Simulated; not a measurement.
# The (110) face of TiS (16-atom slab): surface electronic structure, part 2 of 3

Aim: the bands that angle-resolved photoemission would see on the (110) face of TiS (16-atom slab), and the vacuum level.

DFT, PBEsol, plane-wave PAW, default files, scalar-relativistic.

So far, work function, upper face (eV): step 3 (relaxation) 3.67.

## Step 4: Layer-resolved bands, DOS and potential

The main run: bands along the zone's path, each state's share in the top and middle regions, the DOS and the planar potential.

Input file input.yaml:

```yaml
crystal:
  lattice:
    - [3.21706211, 0.0, 0.0]
    - [0.0, 5.6589057906, 0.0]
    - [0.0, 0.0, 25.4350977353]
  atoms:
    - { symbol: Ti, position: [0.0, 0.2807936149, 0.7065681163] }
    - { symbol: S, position: [0.5, -0.0175511533, 0.7262439848] }
    - { symbol: Ti, position: [0.0, 0.8369607165, 0.6581760015] }
    - { symbol: S, position: [0.5, 0.5031106253, 0.6577172018] }
    - { symbol: Ti, position: [0.0, 0.3304210852, 0.5945699013] }
    - { symbol: S, position: [0.5, -0.0013900415, 0.5943857319] }
    - { symbol: Ti, position: [0.0, 0.833333333, 0.532112819] }
    - { symbol: S, position: [0.5, 0.5, 0.532112819] }
    - { symbol: Ti, position: [0.0, 0.333333333, 0.467887181] }
    - { symbol: S, position: [0.5, 0.0, 0.467887181] }
    - { symbol: Ti, position: [0.0, 0.8304210852, 0.4054300987] }
    - { symbol: S, position: [0.5, 0.4986099585, 0.4056142681] }
    - { symbol: Ti, position: [0.0, 0.3369607165, 0.3418239985] }
    - { symbol: S, position: [0.5, 0.0031106253, 0.3422827982] }
    - { symbol: Ti, position: [0.0, 0.7807936149, 0.2934318837] }
    - { symbol: S, position: [0.5, 0.4824488467, 0.2737560152] }
kpoints:
  mp_grid: { grid: [12, 8, 1] }
scf:
  occupations: { method: fermi_dirac, width: 0.05 }
  n_extra_bands: 15
hamiltonian:
  xc: pbesol
  pseudopotentials: { kind: paw }
output:
  forces: true
  write_potential: true
  volumetric_format: []
  dos:
    projected: true
    de: 0.05
    e_range: [-30, 12]
    method: { smearing: { sigma: 0.15, scheme: gaussian } }
  eigenstates:
    kpoints:
      - [0.5, 0.0, 0.0]
      - [0.45833333, 0.0, 0.0]
      - [0.41666667, 0.0, 0.0]
      - [0.375, 0.0, 0.0]
      - [0.33333333, 0.0, 0.0]
      - [0.29166667, 0.0, 0.0]
      # [... 28 more points ...]
      - [0.5, 0.16666667, 0.0]
      - [0.5, 0.08333333, 0.0]
    e_range: [-8.0, 4.0]
    unfold:
      supercell_matrix: [[1, 0, 0], [0, 1, 0], [0, 0, 1]]
      layers:
        axis: 3
        edges: [0.133074, 0.373856, 0.400128, 0.599872, 0.626372, 0.883506]
```

On the command line:

```console
$ dft run input.yaml --threads 4 --pin off --max-ram 14336MiB --backend cpu --events-out ev --progress --plain --runs-dir out
```

Numbers of over 12 decimals in the logs are rounded to 6 here.

Output:

```text
[...]
Crystal: 16 atoms, lattice volume = 463.047 Å³
Basis set: ecut = 420 eV, 9085 PW (Γ), exchange–correlation on 48×80×360 points (8 copies of the dense FFT grid, shifted against one another)
Bands: 87, of which v1, the nominal top of the filled ones, is band 72 counted from 1 (71 counted from 0)
Symmetry: 4 space group operations
[...]
k-points: 35 of 96 (time reversal used)
[...]
SCF iter   1: F=—  HF=-26892.335575 eV  |F-HF|=—  |Δ(HF+E_count)|=         —  Δρ=9.09e-3  dr2=1.64e0  ethr=1.77e-3  ⟨swp⟩=8.6  Hψ=14759  notcnv=0
[...]
SCF iter  10: F=-26892.230634 eV  HF=-26892.230634 eV  |F-HF|=2.82e-8  |Δ(HF+E_count)|=   1.30e-7  Δρ=2.54e-6  dr2=7.51e-8  ethr=6.94e-11  ⟨swp⟩=20.0  Hψ=25286  notcnv=0
SCF 1 converged in 10 iterations: F = -26892.230634 eV  dr2 = 7.51e-8
[...]
SCF converged after 10 iterations
Free energy (F): -26892.230634 eV
[...]
Internal energy: -26892.157632 eV  (E = F + TS)
E sigma→0 (E₀):  -26892.194133 eV
Entropy (-TS):   -0.073002 eV (-4.563 meV/atom)
Fermi energy:    5.206510 eV
[...]
--- Forces (eV/Å), atoms counted from 1 ---
  atom   1  Ti    -0.00000000    -0.00072957     0.00149333
  atom   2  S     -0.00000000    -0.00062415     0.00579290
  atom   3  Ti     0.00000000     0.00029617    -0.00516963
  atom   4  S     -0.00000000     0.00327073     0.00420810
  atom   5  Ti    -0.00000000    -0.00031275    -0.00526242
  atom   6  S      0.00000000    -0.00375406    -0.00263278
  atom   7  Ti    -0.00000000    -0.05702833    -0.13492902
  atom   8  S     -0.00000000     0.05886351    -0.21085845
  atom   9  Ti    -0.00000000    -0.05702833     0.13492902
  atom  10  S     -0.00000000     0.05886351     0.21085845
  atom  11  Ti    -0.00000000    -0.00031275     0.00526242
  atom  12  S      0.00000000    -0.00375406     0.00263278
  atom  13  Ti     0.00000000     0.00029617     0.00516963
  atom  14  S     -0.00000000     0.00327073    -0.00420810
  atom  15  Ti    -0.00000000    -0.00072957    -0.00149333
  atom  16  S     -0.00000000    -0.00062415    -0.00579290
  max |Σ_I F_I| component: 3.69e-5 eV/Å
--- Band table (eV; the first three rows and the last of 35) ---
  k-point 0: bands = [... 68 lower, 4.6577, 4.6640, 4.9751, 5.0452, 5.2155, 5.2607, 5.5347, 5.6739, ... 11 higher]
  k-point 1: bands = [... 68 lower, 4.4662, 4.6435, 4.9695, 5.0895, 5.2805, 5.3220, 5.4522, 5.5945, ... 11 higher]
  k-point 2: bands = [... 68 lower, 4.0709, 4.5523, 4.6782, 4.9358, 5.3975, 5.4534, 5.4842, 5.5228, ... 11 higher]
  k-point 34: bands = [... 68 lower, 4.4639, 4.4639, 4.8343, 4.8343, 5.3008, 5.3008, 6.2114, 6.2114, ... 11 higher]
```

It took 2.3 min on 4 threads of Arm Neoverse V1, shared host; peak memory 2.1 GiB; 9.2 min of CPU time.

Numbers from this step:

| Quantity | Value |
| --- | --- |
| free energy | -26892.2306 eV |
| energy at zero smearing | -26892.1941 eV |
| smearing term TS | 0.07300 eV |
| Fermi energy | 5.207 eV |
| zero of energy | Fermi level |
| share of occupied states in no projected shell | 0.0181 of the occupied states in the window |
| DOS at the Fermi level | 9.756 states/eV/cell |
| work function, upper face | 3.665 eV |
| work function, lower face | 3.665 eV |

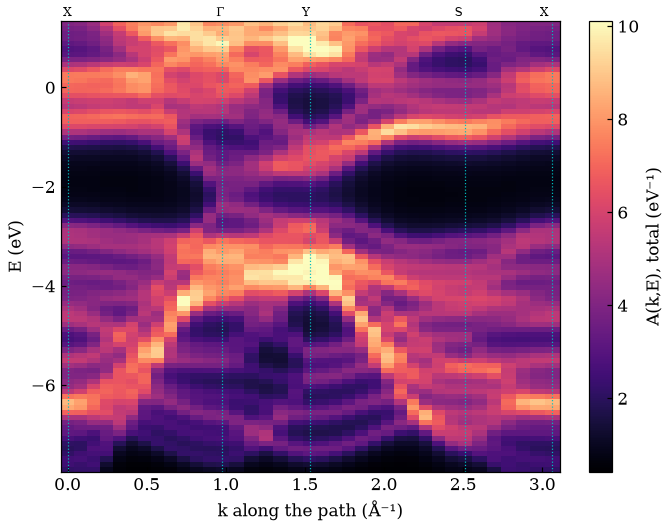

A(k,E), total over k along the path and E. Zero: Fermi level.

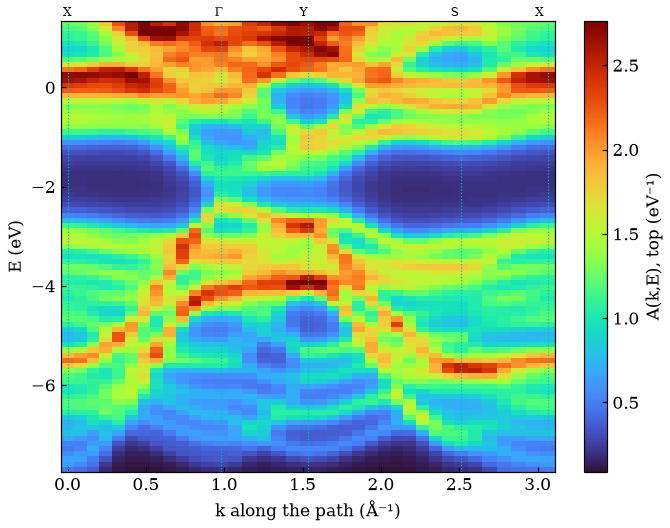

A(k,E), top over k along the path and E. Zero: Fermi level.

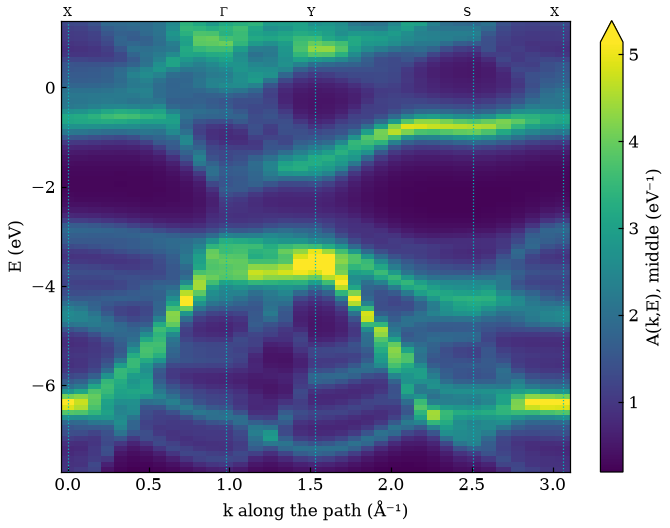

A(k,E), middle over k along the path and E. Zero: Fermi level.

Peaks of A(k,E) at the labelled points: for each region the eleven nearest the zero at most, each over 6 % of that point's highest, and the highest may be left out; weight and spread sum the levels within three half widths or 0.3 eV, so near peaks share levels. Peaks of the spectral function, the first 40 of 114 rows:

| point | weight on | E (eV) | A (1/eV) | weight near the peak | rms spread of levels (eV) |
| --- | --- | --- | --- | --- | --- |
| X | total | -7.52 | 2.575 | 3 | 0.379 |
| X | total | -6.36 | 8.751 | 7 | 0.193 |
| X | total | -5.5 | 5.564 | 4 | 0.2 |
| X | total | -4.64 | 5.493 | 5 | 0.242 |
| X | total | -3.68 | 4.325 | 4 | 0.329 |
| X | total | -3.06 | 5.128 | 5 | 0.281 |
| X | total | -0.62 | 6.975 | 8 | 0.313 |
| X | total | 0.2 | 7.59 | 7 | 0.215 |
| X | top | -6.96 | 0.792 | 1.009 | 0.416 |
| X | top | -6.34 | 1.18 | 1.054 | 0.248 |
| X | top | -5.5 | 2.159 | 1.597 | 0.179 |
| X | top | -4.66 | 1.21 | 1.181 | 0.266 |
| X | top | -4.06 | 1.139 | 1.331 | 0.324 |
| X | top | -3.66 | 1.272 | 1.632 | 0.38 |
| X | top | -3.08 | 1.569 | 1.535 | 0.286 |
| X | top | -0.62 | 1.513 | 1.928 | 0.331 |
| X | top | 0.2 | 2.749 | 2.38 | 0.191 |
| X | top | 1.28 | 1.241 | 1.239 | 0.305 |
| X | middle | -6.36 | 5.212 | 3.909 | 0.148 |
| X | middle | -5.38 | 0.96 | 0.54 | 0.263 |
| X | middle | -4.58 | 2.521 | 2.196 | 0.206 |
| X | middle | -3.72 | 1.355 | 1.112 | 0.327 |
| X | middle | -2.88 | 1.825 | 1.358 | 0.135 |
| X | middle | -0.62 | 3.184 | 3.288 | 0.277 |
| X | middle | -0.2 | 2.155 | 3.281 | 0.325 |
| Γ | total | -5.52 | 4.138 | 3 | 0.156 |
| Γ | total | -4.06 | 7.841 | 9 | 0.296 |
| Γ | total | -3.82 | 7.637 | 10 | 0.311 |
| Γ | total | -3.46 | 8.603 | 11 | 0.332 |
| Γ | total | -2.42 | 4.758 | 3 | 0.168 |
| Γ | total | -2.06 | 3.882 | 5 | 0.328 |
| Γ | total | -1.72 | 4.28 | 4 | 0.28 |
| Γ | total | -0.5 | 5.24 | 6 | 0.239 |
| Γ | total | 0 | 6.814 | 9 | 0.376 |
| Γ | total | 0.88 | 9.963 | 13 | 0.349 |
| Γ | total | 1.18 | 8.602 | 10 | 0.257 |
| Γ | top | -6.22 | 0.712 | 0.607 | 0.209 |
| Γ | top | -5.52 | 1.126 | 0.798 | 0.151 |
| Γ | top | -4.1 | 2.31 | 1.888 | 0.202 |
| Γ | top | -3.42 | 1.945 | 1.63 | 0.196 |

The DOS has structure finer than the step of the table below, so its rows give means over 2 eV, whole bins alone (the curve runs from -17.6 to 1.02 eV). Peaks (eV: height): total -6.5: 12.4, -3.8: 14.7, -0.8: 17.4, 0.2: 14.8; S 3p -6.5: 8.84, -3.8: 10.5, -3.2: 9.55; Ti 3d -3.8: 3.67, -0.8: 14.1, 0.2: 12.8; Ti 4s -14.7: 1.16, -13.6: 0.472, -6.7: 1.06, -0.8: 1.14; Ti 4p* -4.3: 0.252, -0.8: 1.19, 0.2: 0.723.

* holds the states left over by the projection beside any projected weight of its own. DOS against E, zero at the Fermi level; means over each step; values in states/eV/cell:

| E (eV) | total | S 3p | Ti 3d | Ti 4s | Ti 4p* | S 3s |
| --- | --- | --- | --- | --- | --- | --- |
| -16 | 0.677 | 0.00616 | 0.0116 | 0.264 | 0.00591 | 0.388 |
| -14 | 7.06 | 0.0966 | 0.590 | 0.642 | 0.0760 | 5.65 |
| -12 | 0.259 | 0.00308 | 0.0280 | 0.00350 | 0.00166 | 0.222 |
| -10 | 0 | 0 | 0 | 0 | 0 | 0 |
| -8 | 1.11 | 0.761 | 0.133 | 0.187 | 0.0135 | 0.0185 |
| -6 | 9.48 | 6.87 | 1.65 | 0.617 | 0.166 | 0.172 |
| -4 | 12.1 | 8.81 | 2.80 | 0.168 | 0.216 | 0.112 |
| -2 | 3.33 | 1.08 | 2.00 | 0.0802 | 0.144 | 0.0242 |
| 0 | 12.3 | 0.583 | 10.4 | 0.466 | 0.685 | 0.0692 |

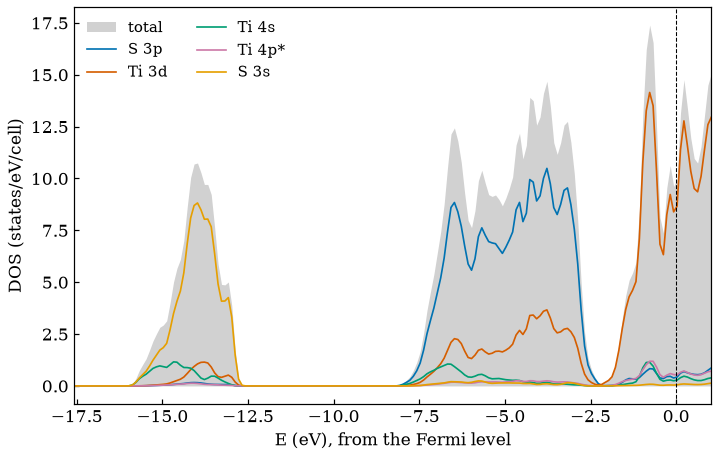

DOS against E.

Sums over each group's atoms; a table of it gives point samples, which can step over narrow peaks. The DOS of the group by E, zero at the Fermi level; 7 of 20 lines; values in states/eV:

| E (eV) | other layers: S 3p | other layers: Ti 3d | middle: S 3p | middle: Ti 3d | layer 1: Ti 3d | layer 1: S 3p | layer 2: S 3p |
| --- | --- | --- | --- | --- | --- | --- | --- |
| -16 | 4.7e-5 | 1.0e-4 | 1.2e-5 | 7.2e-5 | 4.2e-5 | 1.4e-5 | 2.1e-5 |
| -14 | 0.0505 | 0.346 | 0.0539 | 0.320 | 0.0677 | 0.00677 | 0.0193 |
| -12 | 0 | 0 | 0 | 0 | 0 | 0 | 0 |
| -10 | 0 | 0 | 0 | 0 | 0 | 0 | 0 |
| -8 | 0.0250 | 0.00375 | 0.0350 | 0.00464 | 7.4e-4 | 9.5e-4 | 0.00980 |
| -6 | 2.18 | 0.547 | 1.66 | 0.355 | 0.146 | 0.273 | 1.07 |
| -4 | 3.43 | 1.24 | 2.64 | 0.944 | 0.392 | 1.18 | 1.07 |
| -2 | 0.00681 | 0.0863 | 0.00119 | 0.0951 | 0.0116 | 0.00444 | 0.00119 |
| 0 | 0.213 | 4.27 | 0.0604 | 1.03 | 2.69 | 0.146 | 0.0384 |

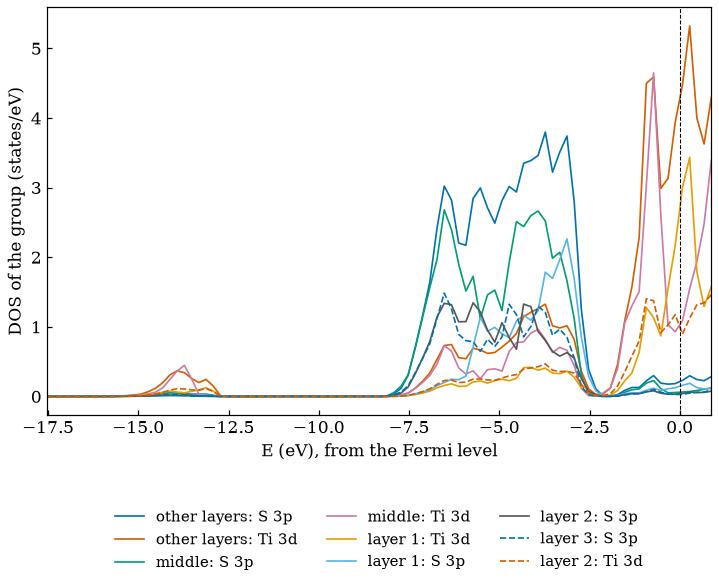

DOS of the group, plotted against E.

Simulated valence spectra by photon energy, shown to 13 eV, since a deeper line would dwarf them at some energies; the 100 % can be that line's tail at the edge; this run's widths, added to any smearing of the DOS itself: Gaussian 0.35 eV, Lorentzian 0.2 eV plus 0.03 an eV of depth. Table of intensity by binding energy, zero at the Fermi level; values in % of the maximum within 13 eV:

| binding energy (eV) | 21.2 eV | 60 eV | 1486.7 eV | 2984.3 eV | 5414.7 eV |
| --- | --- | --- | --- | --- | --- |
| 0 | 45.1 | 58.6 | 14.5 | 6.68 | 4.51 |
| 2 | 13.8 | 10.9 | 7.66 | 4.01 | 2.67 |
| 4 | 98.9 | 50.9 | 74.9 | 38.4 | 22.7 |
| 6 | 63.3 | 27.6 | 59.6 | 35.3 | 24.9 |
| 8 | 5.87 | 2.51 | 7.42 | 5.24 | 4.36 |
| 10 | 1.03 | 0.872 | 4.08 | 3.76 | 3.63 |
| 12 | - | 2.47 | 16.4 | 16.4 | 16.4 |

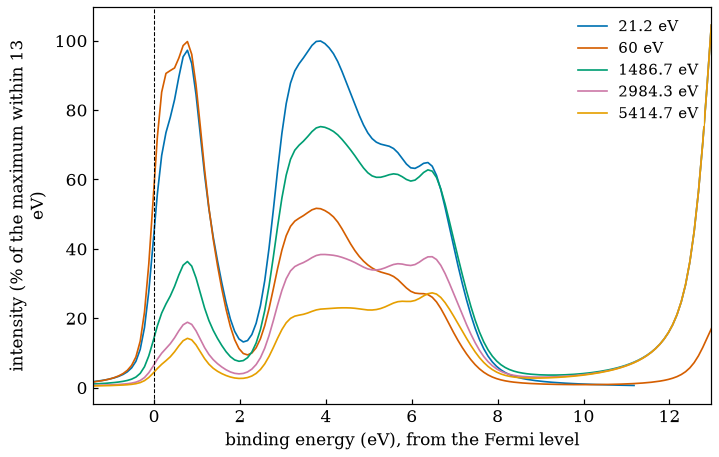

Intensity against binding energy.

Maxima picked by a test of local sharpness, so broad peaks and shoulders can be missing; peaks within 0.45 eV of a curve's cut are left out. Valence peaks, by row:

| photon energy (eV) | binding energy (eV) | height (% of the maximum within 13 eV) | main shell | its share (%) |
| --- | --- | --- | --- | --- |
| 21.2 | 6.35 | 64.96 | S 3p | 76.06 |
| 21.2 | 3.85 | 100 | S 3p | 71.51 |
| 21.2 | 0.75 | 97.46 | Ti 3d | 93.3 |
| 60 | 13.5 | 23.91 | S 3s | 73.01 |
| 60 | 3.8 | 51.72 | Ti 3d | 62 |
| 60 | 0.75 | 100 | Ti 3d | 97.76 |
| 1487 | 13.9 | 215.3 | S 3s | 96.91 |
| 1487 | 6.4 | 62.85 | S 3p | 74.02 |
| 1487 | 5.6 | 61.64 | S 3p | 76.81 |
| 1487 | 3.9 | 75.25 | S 3p | 83.7 |
| 1487 | 0.75 | 36.38 | Ti 3d | 59.56 |
| 2984 | 13.9 | 221.4 | S 3s | 97.37 |
| 2984 | 6.45 | 37.83 | S 3p | 60.36 |
| 2984 | 5.7 | 35.74 | S 3p | 63.93 |
| 2984 | 3.9 | 38.4 | S 3p | 80.04 |
| 2984 | 0.8 | 18.88 | Ti 4s | 36.91 |
| 5415 | 13.9 | 224.4 | S 3s | 97.33 |
| 5415 | 6.45 | 27.33 | S 3p | 44.03 |
| 5415 | 0.8 | 14.26 | Ti 4s | 55.5 |

The planar mean, electrostatic potential oscillates, so the rows of the table below give means over windows of 1.7 Å about each position, cut where the curve ends. Its maxima inside the range that stand out by 2 % of the span (Å: eV): 7.8: -7.09, 9.5: -5.12, 11.2: -5.48, 12.7: -4.82, 14.3: -5.48, 16.0: -5.12, 17.7: -7.09. Its minima: 7.3: -8.72, 8.6: -10.1, 10.3: -9.54, 11.9: -9.54, 13.6: -9.54, 15.1: -9.54, 16.8: -10.1, 18.1: -8.72.

From the Fermi level. Table of planar mean, electrostatic potential by z; means over each step:

| z (Å) | planar mean, electrostatic potential (eV) |
| --- | --- |
| 0.85 | 3.66 |
| 2.55 | 3.66 |
| 4.25 | 3.63 |
| 5.95 | 0.689 |
| 7.65 | -8.20 |
| 9.35 | -7.87 |
| 11.05 | -7.91 |
| 12.75 | -7.62 |
| 14.45 | -7.90 |
| 16.15 | -7.90 |
| 17.85 | -8.05 |
| 19.55 | 1.04 |
| 21.25 | 3.64 |
| 22.95 | 3.66 |
| 24.65 | 3.66 |

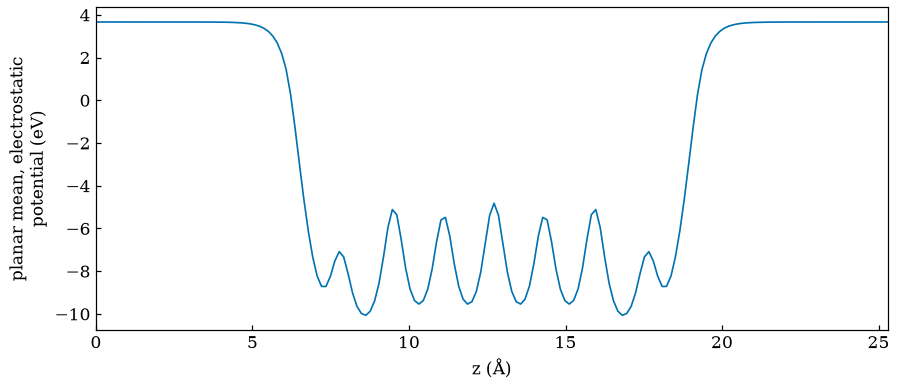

Planar mean, electrostatic potential, plotted against z.

The intensity has structure finer than the step of the table below, so its rows give means over 2 eV, whole bins alone (the curve runs from -17.6 to 1.43 eV). Peaks (eV: height): Ti L-alpha -3.9: 29.6, -0.8: 99.8; S K-beta -4.0: 100.0; S K-beta, E along x -5.4: 97.5; S K-beta, E along y -3.7: 108; S K-beta, E along z -3.5: 116.

Shapes are the site's partial DOS without matrix elements, which overweights lines from ligand s bands. Intensity against emission energy less the core level's binding energy, zero at the Fermi level; means over each step; values in % of the unpolarised maximum:

| emission energy less the core level's binding energy (eV) | Ti L-alpha | S K-beta | S K-beta, E along x | S K-beta, E along y | S K-beta, E along z | S L2,3 |
| --- | --- | --- | --- | --- | --- | --- |
| -16 | 0.542 | 0.644 | 0.612 | 0.657 | 0.661 | 10.3 |
| -14 | 4.51 | 1.51 | 1.47 | 1.53 | 1.53 | 73.1 |
| -12 | 0.950 | 1.36 | 1.44 | 1.33 | 1.32 | 9.83 |
| -10 | 0.419 | 2.73 | 3.00 | 2.67 | 2.52 | 1.09 |
| -8 | 2.46 | 17.8 | 20.8 | 17.3 | 15.3 | 0.815 |
| -6 | 15.1 | 74.5 | 85.3 | 70.7 | 67.3 | 2.76 |
| -4 | 25.0 | 92.4 | 77.8 | 97.6 | 102 | 1.87 |
| -2 | 23.1 | 23.6 | 19.0 | 24.4 | 27.3 | 0.554 |
| 0 | 43.8 | 5.65 | 7.03 | 4.78 | 5.08 | 0.505 |

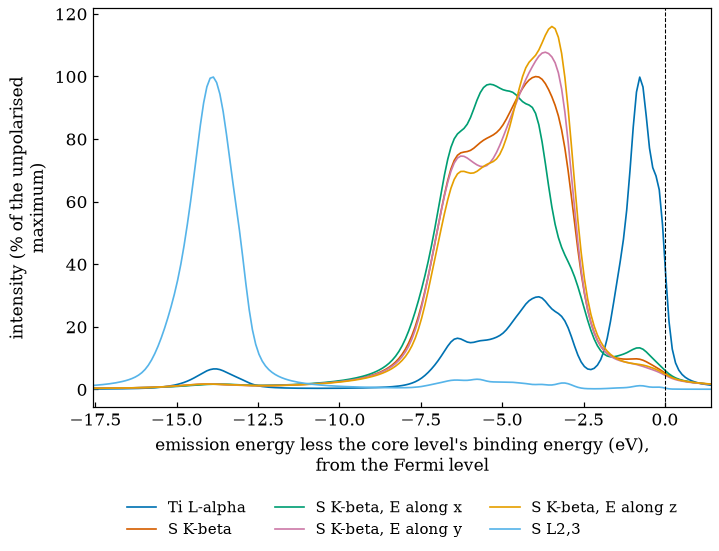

Intensity, plotted against emission energy less the core level's binding energy.

(Part 2 of 3 ends here.)

[Logs are printed without paths, hosts, clocks, repeated set-up lines and the standing remarks that a program may print on its own settings, such as how far it seeks lower states.]

[Hosts, paths, dates, database ids (printed as entryN), source tags and the programs' standing remarks are cut or masked in the printed files.]

[Maps of the electrostatic potential energy from the program leave out the sawtooth potential of an applied field or a dipole correction, so their vacuum need not be flat; work functions include it.]
